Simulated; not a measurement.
**As: energies, forces and stress near the listed structure**

A set of self-consistent runs on As under swapped elements, distortions that keep the symmetry, other functionals, to map its energy surface near the listed cell.

Computed with an electronic-structure code (DFT PBE, scalar-relativistic, plane waves, PAW, unless a step's input says otherwise).

### Step 1. The starting structure

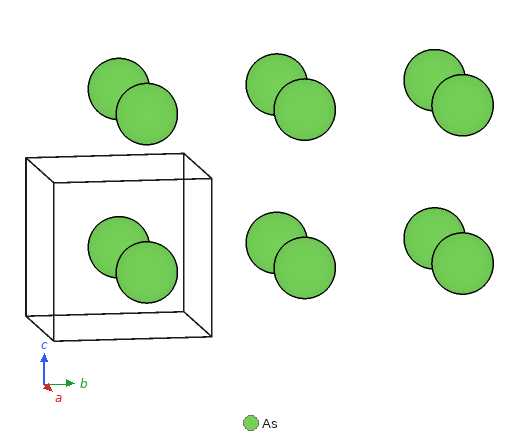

The starting structure, seen slightly off an axis (arsenic green). 2×3×2 cells are drawn.

Structure file:

```
As
1.0
     2.70368    0.00000    0.00000
     0.00000    2.70368    0.00000
     0.00000    0.00000    2.70368
As
1
Direct
  0.50000 0.50000 0.50000
```

The structure comes from the Materials Project (structure only).

### Step 2. A change within the space group

What differs from the listed cell: strain xx, yy, zz, yz, xz, xy = +0.9, +0.9, +0.9, +0.0, +0.0, +0.0 %.

The input, input.yaml:

```yaml
crystal:
  lattice:
    - [2.7271226651, 0.0, 0.0]
    - [0.0, 2.7271226651, 0.0]
    - [0.0, 0.0, 2.7271226651]
  atoms:
    - { symbol: As, position: [0.5, 0.5, 0.5] }
basis:
  ecutwfc: 420
kpoints:
  mp_grid: { grid: [16, 16, 16] }
hamiltonian:
  xc: pbe
scf:
  occupations: { method: gaussian, width: 0.1 }
output:
  forces: true
  stress: true
  eigenvalues: true
```

Output, cut to the lines that bear on the results:

```text
Warning: RAYON_NUM_THREADS=1 ignored (pool sized by the plan → 1); use --threads N
[...]
Pseudopotentials: kind: paw
Pseudopotential: As, paw, valence charge 15, recommended cutoff 420 eV (normal), As.paw
Functional definition: PBE
[...]
Crystal: 1 atoms, lattice volume = 20.282 Å³
Basis set: ecut = 420 eV, 389 PW (Γ), exchange–correlation on 40×40×40 points (8 copies of the dense FFT grid, shifted against one another)
Bands: 12, of which v1, the nominal top of the filled ones, is band 8 counted from 1 (7 counted from 0)
Symmetry: 48 space group operations
Space group: Pm-3m (ITA 221), of the structure as read, at distance tolerance 2.7e-5 Å
k-points: 165 of 4096
[...]
SCF iter   1: F=—  HF=-4856.020482 eV  |F-HF|=—  |Δ(HF+E_count)|=         —  Δρ=8.21e-4  dr2=1.41e-4  ethr=1.77e-3  ⟨swp⟩=5.1  Hψ=11854  notcnv=0
[...]
SCF iter   6: F=-4856.020467 eV  HF=-4856.020467 eV  |F-HF|=8.91e-11  |Δ(HF+E_count)|=   5.51e-8  Δρ=3.61e-7  dr2=1.30e-11  ethr=3.69e-10  ⟨swp⟩=3.0  Hψ=7730  notcnv=0
[...]
SCF converged after 6 iterations
Free energy (F): -4856.020467 eV
[...]
E sigma→0 (E₀):  -4856.019824 eV
Entropy (-TS):   -0.001286 eV (-1.286 meV/atom)
Fermi energy:    11.280186 eV
[...]
--- Forces (eV/Å), atoms counted from 1 ---
  atom   1  As     0.00000000    -0.00000000    -0.00000000
[...]
--- Stress (GPa, compression-positive) ---
        0.086692       0.000000       0.000000
        0.000000       0.086692       0.000000
        0.000000       0.000000       0.086692
  P = ⅓ Tr σ = 0.0867 GPa (0.867 kbar)
--- Band table (eV; the first three rows and the last of 165) ---
  k-point 0: bands = ["-24.7447", "-24.7447", "-24.6502", "-24.6502", "-24.6502", "-3.4928", "15.3125", "15.3125", "15.3125", "19.8297", "19.8297", "21.5909"]
[...]
```

It took 1.6 s on 1 thread of an x86-64 CPU, shared host; peak memory 0.34 GiB.

### Step 3. A change within the space group

Against the listed cell: strain xx, yy, zz, yz, xz, xy = -1.9, -1.9, -1.9, +0.0, +0.0, +0.0 %.

input.yaml: that of step 2 with these lines changed.

```diff
@@ -2,5 +2,5 @@
   lattice:
-    - [2.7271226651, 0.0, 0.0]
-    - [0.0, 2.7271226651, 0.0]
-    - [0.0, 0.0, 2.7271226651]
+    - [2.6510951345, 0.0, 0.0]
+    - [0.0, 2.6510951345, 0.0]
+    - [0.0, 0.0, 2.6510951345]
   atoms:
```

Output, cut to the lines that bear on the results:

```text
Warning: RAYON_NUM_THREADS=1 ignored (pool sized by the plan → 1); use --threads N
[...]
[... 3 set-up lines as earlier in the session ...]
[...]
Crystal: 1 atoms, lattice volume = 18.633 Å³
Basis set: ecut = 420 eV, 365 PW (Γ), exchange–correlation on 36×36×36 points (8 copies of the dense FFT grid, shifted against one another)
Bands: 12, of which v1, the nominal top of the filled ones, is band 8 counted from 1 (7 counted from 0)
[... 2 set-up lines as earlier in the session ...]
k-points: 165 of 4096
[...]
SCF iter   1: F=—  HF=-4855.980209 eV  |F-HF|=—  |Δ(HF+E_count)|=         —  Δρ=1.06e-3  dr2=2.04e-4  ethr=1.77e-3  ⟨swp⟩=5.2  Hψ=11905  notcnv=0
[...]
SCF iter   6: F=-4855.980204 eV  HF=-4855.980204 eV  |F-HF|=2.46e-10  |Δ(HF+E_count)|=   2.57e-9  Δρ=8.73e-7  dr2=1.78e-10  ethr=3.47e-11  ⟨swp⟩=2.1  Hψ=6682  notcnv=0
[...]
SCF converged after 6 iterations
Free energy (F): -4855.980204 eV
[...]
E sigma→0 (E₀):  -4855.979682 eV
Entropy (-TS):   -0.001044 eV (-1.044 meV/atom)
Fermi energy:    12.756544 eV
[...]
--- Forces (eV/Å), atoms counted from 1 ---
  atom   1  As     0.00000000     0.00000000     0.00000000
[...]
--- Stress (GPa, compression-positive) ---
        8.337899      -0.000000       0.000000
       -0.000000       8.337899       0.000000
        0.000000       0.000000       8.337899
  P = ⅓ Tr σ = 8.3379 GPa (83.379 kbar)
--- Band table (eV; the first three rows and the last of 165) ---
  k-point 0: bands = ["-23.3591", "-23.3591", "-23.2325", "-23.2325", "-23.2325", "-2.7976", "17.1216", "17.1216", "17.1216", "21.3954", "21.3954", "23.8206"]
[...]
```

Wall time 1.5 s (1 thread of an x86-64 CPU, shared host); peak memory 0.37 GiB.

### Step 4. Functional and cell changed: PBEsol

What differs from the listed cell: strain xx, yy, zz, yz, xz, xy = +3.4, +3.4, +3.4, +0.0, +0.0, +0.0 %.

The input, input.yaml:

```yaml
crystal:
  lattice:
    - [2.7947417456, 0.0, 0.0]
    - [0.0, 2.7947417456, 0.0]
    - [0.0, 0.0, 2.7947417456]
  atoms:
    - { symbol: As, position: [0.5, 0.5, 0.5] }
basis:
  ecutwfc: 420
kpoints:
  mp_grid: { grid: [16, 16, 16] }
hamiltonian:
  xc: pbesol
scf:
  occupations: { method: gaussian, width: 0.1 }
output:
  forces: true
  stress: true
  eigenvalues: true
  populations: true
```

Output, cut to the lines that bear on the results:

```text
Warning: RAYON_NUM_THREADS=1 ignored (pool sized by the plan → 1); use --threads N
[...]
[... 2 set-up lines as earlier in the session ...]
Functional definition: PBEsol
[...]
Crystal: 1 atoms, lattice volume = 21.829 Å³
Basis set: ecut = 420 eV, 437 PW (Γ), exchange–correlation on 40×40×40 points (8 copies of the dense FFT grid, shifted against one another)
Bands: 12, of which v1, the nominal top of the filled ones, is band 8 counted from 1 (7 counted from 0)
[... 1 set-up line as earlier in the session ...]
Space group: Pm-3m (ITA 221), of the structure as read, at distance tolerance 2.8e-5 Å
k-points: 165 of 4096
[...]
SCF iter   1: F=—  HF=-4812.879810 eV  |F-HF|=—  |Δ(HF+E_count)|=         —  Δρ=9.64e-4  dr2=1.13e-4  ethr=1.77e-3  ⟨swp⟩=5.1  Hψ=11909  notcnv=0
[...]
SCF iter   6: F=-4812.879542 eV  HF=-4812.879542 eV  |F-HF|=3.73e-11  |Δ(HF+E_count)|=   3.86e-8  Δρ=5.09e-7  dr2=4.90e-11  ethr=2.39e-10  ⟨swp⟩=2.9  Hψ=7640  notcnv=0
[...]
SCF converged after 6 iterations
Free energy (F): -4812.879542 eV
[...]
E sigma→0 (E₀):  -4812.878637 eV
Entropy (-TS):   -0.001810 eV (-1.810 meV/atom)
Fermi energy:    9.937966 eV
[...]
--- Forces (eV/Å), atoms counted from 1 ---
  atom   1  As    -0.00000000     0.00000000    -0.00000000
[...]
--- Stress (GPa, compression-positive) ---
       -8.079898      -0.000000       0.000000
       -0.000000      -8.079898       0.000000
        0.000000       0.000000      -8.079898
  P = ⅓ Tr σ = -8.0799 GPa (-80.799 kbar)
--- Band table (eV; the first three rows and the last of 165) ---
  k-point 0: bands = ["-25.9980", "-25.9980", "-25.9246", "-25.9246", "-25.9246", "-4.2041", "13.7052", "13.7052", "13.7052", "18.4316", "18.4316", "19.4907"]
[...]
--- Löwdin populations: 1 site ---
  site symbol       q [e]
     0     As     14.9663
  spilling = 0.002248 (of n_electrons = 15.000000)
```

Run time: 2.2 s. Hardware: 1 thread of an x86-64 CPU, shared host; peak memory 0.38 GiB.

Site by site:

```csv
atom,Löwdin electrons
As1,14.97
```

### Step 5. A change within the space group

Against the listed cell: strain xx, yy, zz, yz, xz, xy = +3.9, +3.9, +3.9, +0.0, +0.0, +0.0 %.

The input, input.yaml:

```yaml
crystal:
  lattice:
    - [2.8101256947, 0.0, 0.0]
    - [0.0, 2.8101256947, 0.0]
    - [0.0, 0.0, 2.8101256947]
  atoms:
    - { symbol: As, position: [0.5, 0.5, 0.5] }
basis:
  ecutwfc: 420
kpoints:
  mp_grid: { grid: [16, 16, 16] }
hamiltonian:
  xc: pbe
scf:
  occupations: { method: gaussian, width: 0.1 }
output:
  forces: true
  stress: true
  eigenvalues: true
```

Output, cut to the lines that bear on the results:

```text
Warning: RAYON_NUM_THREADS=1 ignored (pool sized by the plan → 1); use --threads N
[...]
[... 3 set-up lines as earlier in the session ...]
[...]
Crystal: 1 atoms, lattice volume = 22.191 Å³
Basis set: ecut = 420 eV, 461 PW (Γ), exchange–correlation on 40×40×40 points (8 copies of the dense FFT grid, shifted against one another)
Bands: 12, of which v1, the nominal top of the filled ones, is band 8 counted from 1 (7 counted from 0)
[... 2 set-up lines as earlier in the session ...]
k-points: 165 of 4096
[...]
SCF iter   1: F=—  HF=-4855.983803 eV  |F-HF|=—  |Δ(HF+E_count)|=         —  Δρ=7.66e-4  dr2=1.33e-4  ethr=1.77e-3  ⟨swp⟩=5.2  Hψ=11879  notcnv=0
[...]
SCF iter   6: F=-4855.983815 eV  HF=-4855.983815 eV  |F-HF|=2.73e-10  |Δ(HF+E_count)|=   1.77e-8  Δρ=9.69e-7  dr2=2.57e-10  ethr=2.56e-10  ⟨swp⟩=2.9  Hψ=7678  notcnv=0
[...]
SCF converged after 6 iterations
Free energy (F): -4855.983815 eV
[...]
E sigma→0 (E₀):  -4855.982836 eV
Entropy (-TS):   -0.001958 eV (-1.958 meV/atom)
Fermi energy:    9.825783 eV
[...]
--- Forces (eV/Å), atoms counted from 1 ---
  atom   1  As     0.00000000     0.00000000     0.00000000
[...]
--- Stress (GPa, compression-positive) ---
       -5.741227       0.000000       0.000000
        0.000000      -5.741227       0.000000
        0.000000       0.000000      -5.741227
  P = ⅓ Tr σ = -5.7412 GPa (-57.412 kbar)
--- Band table (eV; the first three rows and the last of 165) ---
  k-point 0: bands = ["-26.1144", "-26.1144", "-26.0458", "-26.0458", "-26.0458", "-4.1857", "13.5307", "13.5307", "13.5307", "18.2973", "18.2973", "19.3948"]
[...]
```

Run time: 1.8 s. Hardware: 1 thread of an x86-64 CPU, shared host; peak memory 0.37 GiB.

### Step 6. Functional and cell changed: PBEsol

The change: strain xx, yy, zz, yz, xz, xy = +4.2, +4.2, +4.2, +0.0, +0.0, +0.0 %.

The input, input.yaml:

```yaml
crystal:
  lattice:
    - [2.8184530344, 0.0, 0.0]
    - [0.0, 2.8184530344, 0.0]
    - [0.0, 0.0, 2.8184530344]
  atoms:
    - { symbol: As, position: [0.5, 0.5, 0.5] }
basis:
  ecutwfc: 420
kpoints:
  mp_grid: { grid: [16, 16, 16] }
hamiltonian:
  xc: pbesol
scf:
  occupations: { method: gaussian, width: 0.1 }
output:
  forces: true
  stress: true
  eigenvalues: true
  populations: true
```

Output, cut to the lines that bear on the results:

```text
Warning: RAYON_NUM_THREADS=1 ignored (pool sized by the plan → 1); use --threads N
[...]
[... 3 set-up lines as earlier in the session ...]
[...]
Crystal: 1 atoms, lattice volume = 22.389 Å³
Basis set: ecut = 420 eV, 461 PW (Γ), exchange–correlation on 40×40×40 points (8 copies of the dense FFT grid, shifted against one another)
Bands: 12, of which v1, the nominal top of the filled ones, is band 8 counted from 1 (7 counted from 0)
[... 2 set-up lines as earlier in the session ...]
k-points: 165 of 4096
[...]
SCF iter   1: F=—  HF=-4812.849348 eV  |F-HF|=—  |Δ(HF+E_count)|=         —  Δρ=9.75e-4  dr2=1.31e-4  ethr=1.77e-3  ⟨swp⟩=5.1  Hψ=11888  notcnv=0
[...]
SCF iter   6: F=-4812.849087 eV  HF=-4812.849087 eV  |F-HF|=9.28e-11  |Δ(HF+E_count)|=   1.04e-8  Δρ=5.84e-7  dr2=6.81e-11  ethr=9.65e-11  ⟨swp⟩=2.7  Hψ=7189  notcnv=0
[...]
SCF converged after 6 iterations
Free energy (F): -4812.849087 eV
[...]
E sigma→0 (E₀):  -4812.848081 eV
Entropy (-TS):   -0.002012 eV (-2.012 meV/atom)
Fermi energy:    9.548654 eV
[...]
--- Forces (eV/Å), atoms counted from 1 ---
  atom   1  As    -0.00000000     0.00000000     0.00000000
[...]
--- Stress (GPa, compression-positive) ---
       -9.305916      -0.000000       0.000000
       -0.000000      -9.305916       0.000000
        0.000000       0.000000      -9.305916
  P = ⅓ Tr σ = -9.3059 GPa (-93.059 kbar)
--- Band table (eV; the first three rows and the last of 165) ---
  k-point 0: bands = ["-26.3719", "-26.3719", "-26.3049", "-26.3049", "-26.3049", "-4.3930", "13.2221", "13.2221", "13.2221", "18.0151", "18.0151", "18.8941"]
[...]
--- Löwdin populations: 1 site ---
  site symbol       q [e]
     0     As     14.9676
  spilling = 0.002162 (of n_electrons = 15.000000)
```

It took 2.2 s on 1 thread of an x86-64 CPU, shared host; peak memory 0.38 GiB.

Site by site:

| atom | Löwdin electrons |
| --- | --- |
| As1 | 14.97 |

[end of part 1 of 2]
